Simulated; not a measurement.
Run report: ZrS$_{2}$, geometry relaxation (part 1 of 3)

- system: ZrS$_{2}$ (slab, 9 atoms in the cell)
- method: DFT r2SCAN, scalar-relativistic, plane waves, PAW, no spin polarisation

The structure derives from an entry of the Crystallography Open Database. The input holds or restrains some coordinates. Forces given for the steps count only the free coordinates. It belongs to a series of runs on one base structure; here: clean slab, lower half held. Figures and captions count atoms from 1; the log counts them from 0 in places.

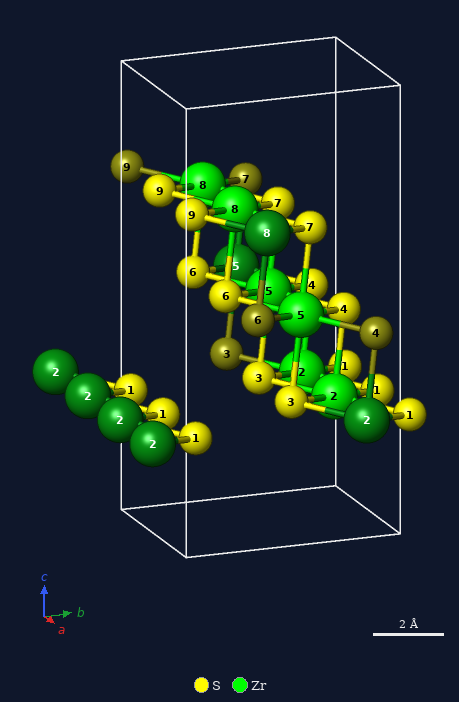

The input geometry (ball-and-stick view of the 2 × 1 repeat of the cell, with the vacuum cut short, seen slightly off an axis; neighbours outside the cell are drawn fainter; atoms are numbered from 1 in the order of the input). An atom can appear more than once, as a periodic image.

Summary:

```csv
quantity,value
outcome,converged under the restraints of the input
electrons treated,72
free energy,−18033.9643 eV
"work function, top face",5.54 eV
"work function, bottom face",4.79 eV
Fermi energy,−0.787 eV
gap on the k-point mesh,1.35 eV
final volume,589.58 Å³
work function (upper face),5.54 eV
"largest force (length of the vector) at the end, held atoms and coordinates included",2.301 eV/Å
hardware,"4 threads of Intel Xeon @ 2.50GHz (Skylake/Cascade Lake), 192 GiB of memory available, shared host"
wall time,4 min (CPU time 15 min)
peak memory,2.2 GiB
```

Remarks:

The program warns: the k-point mesh lowers the symmetry that the run can use.

Input:
```yaml
crystal:
  lattice:
    - [3.6909908217, 0.0, 0.0]
    - [-1.8454954109, 6.8810311656, 0.0]
    - [0.0, 0.0, 23.2137041502]
  atoms:
    - { symbol: S, position: [0.0205122225, 0.0410244449, 0.3661630193] }
    - { symbol: Zr, position: [0.3921028065, 0.784205613, 0.37806058] }
    - { symbol: S, position: [0.7636933905, 0.527386781, 0.3899581408] }
    - { symbol: S, position: [0.412615029, 0.8252300579, 0.4881024393] }
    - { symbol: Zr, position: [0.784205613, 0.5684112259, 0.5] }
    - { symbol: S, position: [0.155796197, 0.311592394, 0.5118975607] }
    - { symbol: S, position: [0.8047178354, 0.6094356709, 0.6100418592] }
    - { symbol: Zr, position: [0.1763084195, 0.3526168389, 0.62193942] }
    - { symbol: S, position: [0.5478990035, 0.0957980069, 0.6338369807] }
basis:
  ecutwfc: 500
kpoints:
  mp_grid: { grid: [8, 4, 1] }
hamiltonian:
  xc: r2scan
scf:
  occupations: { method: gaussian, width: 0.05 }
output:
  forces: true
  eigenvalues: true
relax:
  adjacent_minimum: "off"
  f_tol: 0.03
  max_steps: 70
  constraints: [{ sites: [0, 1, 2, 3] }]
efield:
  axis: 3
  dipole_correction: true
  ramp_width: 0.04
```

Launched with:
```bash
dft run input.yaml --threads 4 --pin off --max-ram 10240MiB --backend cpu --events-out ev --progress --plain --runs-dir out
```

The program's output:
```
Warning: crystal.symmetry: narrowed to the stabiliser of the k-point mesh — unitary ops 2 → 1; excluded 1 operation that carries a point of the 8×4×1 mesh (shift [0, 0, 0]) off the mesh (the run samples exactly the mesh kpoints.mp_grid names, as under crystal.symmetry.detect: false, and its converged state has the mesh's symmetry, not the crystal's; ε∞, the Born charges and the force constants of a linear response (`dielectric:` by the response, `phonons.method: dfpt`) are averaged over those of the crystal's operations that the state keeps within a tolerance, where `mesh_tensors`, `unaveraged_element` or `gamma_mean_max_change_ev_ang2` stands beside them; a row that `dielectric.field_direction` solves alone is averaged likewise, with nothing beside; a Γ-centred mesh of equal divisions is mapped onto itself by every operation and keeps the whole group, as does a half-shifted one under kpoints.further_shifts: images)
Engine: dft, x86_64-unknown-linux-gnu
Pseudopotentials: kind: paw
Pseudopotential: S, paw, valence charge 6, recommended cutoff 500 eV (meta_gga), S.paw
Pseudopotential: Zr, paw, valence charge 12, recommended cutoff 500 eV (meta_gga), Zr.paw
Functional definition: r2SCAN
  parameter k0 = 0.174
  parameter k1 = 0.065
  parameter a1 = 4.9479
  exchange = r2scan_x(k0 = k0, k1 = k1, a1 = a1)
  correlation = r2scan_c
Crystal: 9 atoms, lattice volume = 589.578 Å³
Basis set: ecut = 500 eV, 14915 PW (Γ), exchange–correlation on 108×216×720 points (64 copies of the dense FFT grid, shifted against one another)
Bands: 45, of which v1, the nominal top of the filled ones, is band 36 counted from 1 (35 counted from 0)
Symmetry: 1 space group operations
k-points: 18 of 32 (time reversal used)
Non-local potential: S, projectors of the file, l = 0: 2, l = 1: 2, l = 2: 2
Non-local potential: Zr, projectors of the file, l = 0: 3, l = 1: 2, l = 2: 2, l = 3: 2
PAW form: soft (Blöchl's): semilocal exchange-correlation on the pseudo side does not see the compensation charge
PAW frozen core: S, regenerated for the run's functional (the file was generated under x = pbe(κ = 0.804, μ = 0.2195149727645171), c = pbe(β = 0.06672455060314922))
PAW frozen core: Zr, regenerated for the run's functional (the file was generated under x = pbe(κ = 0.804, μ = 0.2195149727645171), c = pbe(β = 0.06672455060314922))
PAW one-centre angular grid: S, 302 points (default); XC on 160 Gauss nodes
PAW one-centre angular grid: Zr, 590 points (default); XC on 160 Gauss nodes
Initial density: superposition of atomic densities (neutral atoms: chi_scale 0, normalization atom), corrected by the library's trained network
Initial wavefunctions: pseudopotential atomic-orbital guess
Functional: x = r2scan, c = r2scan; τ floored in thin density (d = 2e-4 eV/Å³)
SCF iter   1: F=—  HF=-18033.467324 eV  |F-HF|=—  |Δ(HF+E_count)|=         —  Δρ=5.01e-3  dr2=3.55e-1  dr2_τ=9.86e-2  ethr=1.77e-3  p=-0.000 e·Å  D=-6.50e-13 V/Å  ΔV_dip=0.00 eV  dr2_dipole=6.01e-9  V_vac-E_F(+/−)=4.64/4.64 eV  ⟨swp⟩=7.5  Hψ=3448  notcnv=0
efield: sawtooth ramp at fractional position 0.9800 (placed from the atoms, in the widest stretch of the axis that holds none; the zero of the levels goes with the place), width 0.0400; the density the first Hamiltonian is built on has a dipole p = -0.000 e·Å; the dipole correction subtracts the counter field D = -6.50e-13 V/Å, which shifts the + side's vacuum level by +0.00 eV against the − side's; the planar-averaged density in the ramp window peaks in size at 5.8e-6 e/Å³
preconditioner: auto → Resta (q_TF=auto, 1.922 Å⁻¹)  ε∞=3.0  [insulator: Δε(μ)=1.485 eV  Ē_g=7.426 eV  σ=0.050 eV  W_gap=1.00  n_scr=70 (ndim 8)  ℏωp=10.6 eV  f_vac=0.584  D(μ)=0.00/eV (n_scr^D=0)  ε∞_Penn≈3.0  vacuum switching on, ρ_ref=4.0e-3 e/Å³]
SCF iter   2: F=—  HF=-18033.508097 eV  |F-HF|=—  |Δ(HF+E_count)|=   4.08e-2  Δρ=2.52e-3  dr2=4.20e-2  dr2_τ=1.25e-2  ethr=4.93e-4  p=-0.000 e·Å  D=-8.39e-6 V/Å  ΔV_dip=0.00 eV  dr2_dipole=1.86e-8  V_vac-E_F(+/−)=4.68/4.68 eV  ⟨swp⟩=3.5  Hψ=1568  notcnv=0  defer=75
SCF iter   3: F=—  HF=-18033.507664 eV  |F-HF|=—  |Δ(HF+E_count)|=   4.33e-4  Δρ=1.30e-3  dr2=7.80e-3  dr2_τ=3.95e-4  ethr=5.84e-5  p=0.000 e·Å  D=5.66e-6 V/Å  ΔV_dip=-0.00 eV  dr2_dipole=1.44e-9  V_vac-E_F(+/−)=4.69/4.69 eV  ⟨swp⟩=2.0  Hψ=1071  notcnv=0  defer=75
SCF iter   4: F=—  HF=-18033.509647 eV  |F-HF|=—  |Δ(HF+E_count)|=   1.98e-3  Δρ=4.52e-4  dr2=1.58e-3  dr2_τ=1.06e-4  ethr=1.08e-5  p=-0.000 e·Å  D=-5.40e-6 V/Å  ΔV_dip=0.00 eV  dr2_dipole=5.17e-9  V_vac-E_F(+/−)=4.69/4.69 eV  ⟨swp⟩=2.4  Hψ=1268  notcnv=0  defer=75
SCF iter   5: F=—  HF=-18033.509885 eV  |F-HF|=—  |Δ(HF+E_count)|=   2.38e-4  Δρ=9.43e-5  dr2=6.95e-5  dr2_τ=8.99e-6  ethr=2.19e-6  p=0.000 e·Å  D=2.96e-6 V/Å  ΔV_dip=-0.00 eV  dr2_dipole=1.24e-9  V_vac-E_F(+/−)=4.69/4.69 eV  ⟨swp⟩=2.0  Hψ=1070  notcnv=0  defer=75
SCF iter   6: F=-18033.509930 eV  HF=-18033.509923 eV  |F-HF|=6.94e-6  |Δ(HF+E_count)|=   3.78e-5  Δρ=3.21e-5  dr2=5.77e-6  dr2_τ=5.32e-7  ethr=3.12e-8  p=-0.000 e·Å  D=-1.94e-6 V/Å  ΔV_dip=0.00 eV  dr2_dipole=6.04e-10  V_vac-E_F(+/−)=4.69/4.69 eV  ⟨swp⟩=12.2  Hψ=4200  notcnv=0
SCF 1 converged in 6 iterations: F = -18033.509930 eV  dr2 = 5.77e-6
  greatest PAW one-centre occupation: 0.988 electrons in one spin orbital (limit 2), on the Zr atom at site 4 (counted from 0), in its partial waves of l = 1
relax step   1: F+E_penalty+E_count = -18033.50992968 eV  Δ(F+E_penalty+E_count) = +0.000e0 eV  max|allowed force component| = 2.038e0 eV/Å  Δτ_max = 0.0000 Å  (6 SCF iters, dr2 threshold 2.25e-5 eV, accepted)
Initial density: handed on by an earlier stage of this run
Initial wavefunctions: those handed on with the density
iter 1 solved again at ethr=5.06e-4 eV; its pass at ethr=3.10e-3 eV (dr2=3.65e-1 eV) is discarded
SCF iter   1: F=—  HF=-18033.546741 eV  |F-HF|=—  |Δ(HF+E_count)|=         —  Δρ=5.81e-3  dr2=3.66e-1  dr2_τ=2.41e0  ethr=5.06e-4  p=-0.000 e·Å  D=-1.87e-6 V/Å  ΔV_dip=0.00 eV  dr2_dipole=2.54e-2  V_vac-E_F(+/−)=4.76/4.76 eV  ⟨swp⟩=1.3  Hψ=3262  notcnv=0  defer=75
efield: sawtooth ramp at fractional position 0.9800 (handed on by an earlier solve), width 0.0400; the density the first Hamiltonian is built on has a dipole p = -0.000 e·Å; the dipole correction subtracts the counter field D = -1.87e-6 V/Å, which shifts the + side's vacuum level by +0.00 eV against the − side's; the planar-averaged density in the ramp window peaks in size at 2.4e-7 e/Å³
preconditioner: auto → Resta (q_TF=auto, 1.922 Å⁻¹)  ε∞=3.1  [insulator: Δε(μ)=1.400 eV  Ē_g=7.369 eV  σ=0.050 eV  W_gap=1.00  n_scr=70 (ndim 8)  ℏωp=10.6 eV  f_vac=0.589  D(μ)=0.00/eV (n_scr^D=0)  ε∞_Penn≈3.1  vacuum switching on, ρ_ref=3.9e-3 e/Å³]
SCF iter   2: F=—  HF=-18033.857165 eV  |F-HF|=—  |Δ(HF+E_count)|=   3.10e-1  Δρ=3.19e-3  dr2=8.66e-2  dr2_τ=8.29e-3  ethr=5.06e-4  p=-0.070 e·Å  D=-2.14e-2 V/Å  ΔV_dip=0.50 eV  dr2_dipole=6.30e-3  V_vac-E_F(+/−)=5.15/4.66 eV  ⟨swp⟩=3.7  Hψ=2092  notcnv=0  defer=57
SCF iter   3: F=—  HF=-18033.854955 eV  |F-HF|=—  |Δ(HF+E_count)|=   2.21e-3  Δρ=1.81e-3  dr2=1.63e-2  dr2_τ=1.14e-3  ethr=1.20e-4  p=-0.044 e·Å  D=-1.34e-2 V/Å  ΔV_dip=0.31 eV  dr2_dipole=1.32e-3  V_vac-E_F(+/−)=5.07/4.76 eV  ⟨swp⟩=3.3  Hψ=1328  notcnv=0  defer=48
SCF iter   4: F=—  HF=-18033.861709 eV  |F-HF|=—  |Δ(HF+E_count)|=   6.75e-3  Δρ=7.33e-4  dr2=8.81e-3  dr2_τ=4.97e-4  ethr=2.26e-5  p=-0.072 e·Å  D=-2.20e-2 V/Å  ΔV_dip=0.51 eV  dr2_dipole=1.11e-3  V_vac-E_F(+/−)=5.21/4.70 eV  ⟨swp⟩=2.1  Hψ=1379  notcnv=0  defer=48
SCF iter   5: F=—  HF=-18033.861300 eV  |F-HF|=—  |Δ(HF+E_count)|=   4.10e-4  Δρ=2.01e-4  dr2=3.30e-4  dr2_τ=2.62e-5  ethr=1.22e-5  p=-0.064 e·Å  D=-1.98e-2 V/Å  ΔV_dip=0.46 eV  dr2_dipole=8.04e-6  V_vac-E_F(+/−)=5.21/4.75 eV  ⟨swp⟩=2.1  Hψ=1065  notcnv=0  defer=48
SCF iter   6: F=—  HF=-18033.861598 eV  |F-HF|=—  |Δ(HF+E_count)|=   2.98e-4  Δρ=8.49e-5  dr2=7.61e-5  dr2_τ=5.45e-6  ethr=4.58e-7  p=-0.066 e·Å  D=-2.04e-2 V/Å  ΔV_dip=0.47 eV  dr2_dipole=2.44e-6  V_vac-E_F(+/−)=5.22/4.75 eV  ⟨swp⟩=2.0  Hψ=1272  notcnv=0  defer=48
SCF iter   7: F=-18033.861687 eV  HF=-18033.861687 eV  |F-HF|=4.44e-7  |Δ(HF+E_count)|=   8.94e-5  Δρ=4.18e-5  dr2=2.73e-5  dr2_τ=2.12e-6  ethr=1.06e-7  p=-0.068 e·Å  D=-2.10e-2 V/Å  ΔV_dip=0.49 eV  dr2_dipole=1.38e-9  V_vac-E_F(+/−)=5.24/4.75 eV  ⟨swp⟩=11.9  Hψ=3686  notcnv=0
SCF 2 converged in 7 iterations: F = -18033.861687 eV  dr2 = 2.73e-5
  greatest PAW one-centre occupation: 0.988 electrons in one spin orbital (limit 2), on the Zr atom at site 7 (counted from 0), in its partial waves of l = 0
relax step   2: F+E_penalty+E_count = -18033.86168689 eV  Δ(F+E_penalty+E_count) = -3.518e-1 eV  max|allowed force component| = 5.583e-1 eV/Å  Δτ_max = 0.1960 Å  (7 SCF iters, dr2 threshold 1.00e-4 eV, accepted)
iter 1 solved again at ethr=2.75e-4 eV; its pass at ethr=3.10e-3 eV (dr2=1.98e-1 eV) is discarded
SCF iter   1: F=—  HF=-18033.736938 eV  |F-HF|=—  |Δ(HF+E_count)|=         —  Δρ=4.60e-3  dr2=1.98e-1  dr2_τ=1.26e0  ethr=2.75e-4  p=-0.068 e·Å  D=-2.10e-2 V/Å  ΔV_dip=0.49 eV  dr2_dipole=6.65e-3  V_vac-E_F(+/−)=5.26/4.78 eV  ⟨swp⟩=1.2  Hψ=3002  notcnv=0  defer=46
efield: sawtooth ramp at fractional position 0.9800 (handed on by an earlier solve), width 0.0400; the density the first Hamiltonian is built on has a dipole p = -0.068 e·Å; the dipole correction subtracts the counter field D = -2.10e-2 V/Å, which shifts the + side's vacuum level by +0.49 eV against the − side's; the planar-averaged density in the ramp window peaks in size at 1.2e-7 e/Å³
preconditioner: auto → Resta (q_TF=auto, 1.922 Å⁻¹)  ε∞=3.0  [insulator: Δε(μ)=1.326 eV  Ē_g=7.406 eV  σ=0.050 eV  W_gap=1.00  n_scr=70 (ndim 8)  ℏωp=10.6 eV  f_vac=0.590  D(μ)=0.00/eV (n_scr^D=0)  ε∞_Penn≈3.0  vacuum switching on, ρ_ref=4.0e-3 e/Å³]
SCF iter   2: F=—  HF=-18033.943732 eV  |F-HF|=—  |Δ(HF+E_count)|=   2.07e-1  Δρ=2.31e-3  dr2=4.34e-2  dr2_τ=4.36e-3  ethr=2.75e-4  p=-0.038 e·Å  D=-1.17e-2 V/Å  ΔV_dip=0.27 eV  dr2_dipole=9.06e-3  V_vac-E_F(+/−)=5.08/4.81 eV  ⟨swp⟩=4.0  Hψ=1626  notcnv=0  defer=46
SCF iter   3: F=—  HF=-18033.944750 eV  |F-HF|=—  |Δ(HF+E_count)|=   1.02e-3  Δρ=1.48e-3  dr2=1.09e-2  dr2_τ=4.65e-4  ethr=6.03e-5  p=-0.073 e·Å  D=-2.25e-2 V/Å  ΔV_dip=0.52 eV  dr2_dipole=2.27e-4  V_vac-E_F(+/−)=5.29/4.77 eV  ⟨swp⟩=3.2  Hψ=1264  notcnv=0  defer=49
SCF iter   4: F=—  HF=-18033.948673 eV  |F-HF|=—  |Δ(HF+E_count)|=   3.92e-3  Δρ=6.60e-4  dr2=5.35e-3  dr2_τ=1.72e-4  ethr=1.51e-5  p=-0.069 e·Å  D=-2.13e-2 V/Å  ΔV_dip=0.49 eV  dr2_dipole=8.49e-4  V_vac-E_F(+/−)=5.31/4.81 eV  ⟨swp⟩=2.0  Hψ=1199  notcnv=0  defer=51
SCF iter   5: F=—  HF=-18033.948553 eV  |F-HF|=—  |Δ(HF+E_count)|=   1.20e-4  Δρ=1.57e-4  dr2=2.06e-4  dr2_τ=2.12e-5  ethr=7.43e-6  p=-0.081 e·Å  D=-2.50e-2 V/Å  ΔV_dip=0.58 eV  dr2_dipole=4.36e-6  V_vac-E_F(+/−)=5.37/4.79 eV  ⟨swp⟩=2.0  Hψ=1048  notcnv=0  defer=51
SCF iter   6: F=—  HF=-18033.948741 eV  |F-HF|=—  |Δ(HF+E_count)|=   1.88e-4  Δρ=7.03e-5  dr2=4.43e-5  dr2_τ=2.27e-6  ethr=2.86e-7  p=-0.084 e·Å  D=-2.56e-2 V/Å  ΔV_dip=0.60 eV  dr2_dipole=9.19e-7  V_vac-E_F(+/−)=5.38/4.78 eV  ⟨swp⟩=2.0  Hψ=1240  notcnv=0  defer=51
SCF iter   7: F=-18033.948806 eV  HF=-18033.948811 eV  |F-HF|=4.81e-6  |Δ(HF+E_count)|=   6.94e-5  Δρ=3.27e-5  dr2=1.82e-5  dr2_τ=1.36e-6  ethr=2.71e-8  p=-0.085 e·Å  D=-2.60e-2 V/Å  ΔV_dip=0.60 eV  dr2_dipole=1.19e-6  V_vac-E_F(+/−)=5.39/4.79 eV  ⟨swp⟩=13.6  Hψ=4210  notcnv=0
SCF 3 converged in 7 iterations: F = -18033.948806 eV  dr2 = 1.82e-5
relax step   3: F+E_penalty+E_count = -18033.94880600 eV  Δ(F+E_penalty+E_count) = -8.712e-2 eV  max|allowed force component| = 1.761e-1 eV/Å  Δτ_max = 0.1415 Å  (7 SCF iters, dr2 threshold 1.95e-5 eV, accepted)
SCF iter   1: F=—  HF=-18033.955737 eV  |F-HF|=—  |Δ(HF+E_count)|=         —  Δρ=1.95e-3  dr2=5.26e-2  dr2_τ=1.61e-1  ethr=1.15e-3  p=-0.085 e·Å  D=-2.60e-2 V/Å  ΔV_dip=0.60 eV  dr2_dipole=2.28e-3  V_vac-E_F(+/−)=5.38/4.78 eV  ⟨swp⟩=3.9  Hψ=1724  notcnv=0  defer=71
efield: sawtooth ramp at fractional position 0.9800 (handed on by an earlier solve), width 0.0400; the density the first Hamiltonian is built on has a dipole p = -0.085 e·Å; the dipole correction subtracts the counter field D = -2.60e-2 V/Å, which shifts the + side's vacuum level by +0.60 eV against the − side's; the planar-averaged density in the ramp window peaks in size at 1.8e-7 e/Å³
preconditioner: auto → Resta (q_TF=auto, 1.922 Å⁻¹)  ε∞=3.1  [insulator: Δε(μ)=1.369 eV  Ē_g=7.391 eV  σ=0.050 eV  W_gap=1.00  n_scr=70 (ndim 8)  ℏωp=10.6 eV  f_vac=0.585  D(μ)=0.00/eV (n_scr^D=0)  ε∞_Penn≈3.1  vacuum switching on, ρ_ref=4.0e-3 e/Å³]
SCF iter   2: F=—  HF=-18033.961080 eV  |F-HF|=—  |Δ(HF+E_count)|=   5.34e-3  Δρ=9.77e-4  dr2=5.97e-3  dr2_τ=3.59e-4  ethr=7.30e-5  p=-0.109 e·Å  D=-3.34e-2 V/Å  ΔV_dip=0.77 eV  dr2_dipole=2.69e-4  V_vac-E_F(+/−)=5.55/4.78 eV  ⟨swp⟩=2.3  Hψ=1668  notcnv=0  defer=67
SCF iter   3: F=—  HF=-18033.961363 eV  |F-HF|=—  |Δ(HF+E_count)|=   2.83e-4  Δρ=4.90e-4  dr2=1.81e-3  dr2_τ=5.23e-5  ethr=8.29e-6  p=-0.100 e·Å  D=-3.06e-2 V/Å  ΔV_dip=0.71 eV  dr2_dipole=2.14e-4  V_vac-E_F(+/−)=5.50/4.79 eV  ⟨swp⟩=2.0  Hψ=1089  notcnv=0  defer=67
SCF iter   4: F=—  HF=-18033.961835 eV  |F-HF|=—  |Δ(HF+E_count)|=   4.72e-4  Δρ=1.68e-4  dr2=5.00e-4  dr2_τ=1.86e-5  ethr=2.52e-6  p=-0.106 e·Å  D=-3.25e-2 V/Å  ΔV_dip=0.76 eV  dr2_dipole=1.14e-4  V_vac-E_F(+/−)=5.53/4.78 eV  ⟨swp⟩=2.0  Hψ=1142  notcnv=0  defer=67
SCF iter   5: F=—  HF=-18033.961842 eV  |F-HF|=—  |Δ(HF+E_count)|=   6.67e-6  Δρ=5.66e-5  dr2=3.93e-5  dr2_τ=2.27e-6  ethr=6.95e-7  p=-0.103 e·Å  D=-3.15e-2 V/Å  ΔV_dip=0.73 eV  dr2_dipole=4.23e-6  V_vac-E_F(+/−)=5.52/4.79 eV  ⟨swp⟩=2.0  Hψ=1058  notcnv=0  defer=67
SCF iter   6: F=—  HF=-18033.961852 eV  |F-HF|=—  |Δ(HF+E_count)|=   1.06e-5  Δρ=2.68e-5  dr2=4.72e-6  dr2_τ=3.88e-7  ethr=5.46e-8  p=-0.103 e·Å  D=-3.16e-2 V/Å  ΔV_dip=0.73 eV  dr2_dipole=3.21e-8  V_vac-E_F(+/−)=5.52/4.78 eV  ⟨swp⟩=2.0  Hψ=1106  notcnv=0  defer=67
SCF iter   7: F=-18033.961858 eV  HF=-18033.961857 eV  |F-HF|=6.54e-7  |Δ(HF+E_count)|=   4.86e-6  Δρ=9.86e-6  dr2=6.54e-7  dr2_τ=6.00e-8  ethr=3.23e-9  p=-0.103 e·Å  D=-3.16e-2 V/Å  ΔV_dip=0.73 eV  dr2_dipole=6.10e-10  V_vac-E_F(+/−)=5.52/4.79 eV  ⟨swp⟩=13.2  Hψ=4155  notcnv=0
SCF 4 converged in 7 iterations: F = -18033.961858 eV  dr2 = 6.54e-7
relax step   4: F+E_penalty+E_count = -18033.96185775 eV  Δ(F+E_penalty+E_count) = -1.305e-2 eV  max|allowed force component| = 1.031e-1 eV/Å  Δτ_max = 0.1464 Å  (7 SCF iters, dr2 threshold 2.33e-6 eV, accepted)
```
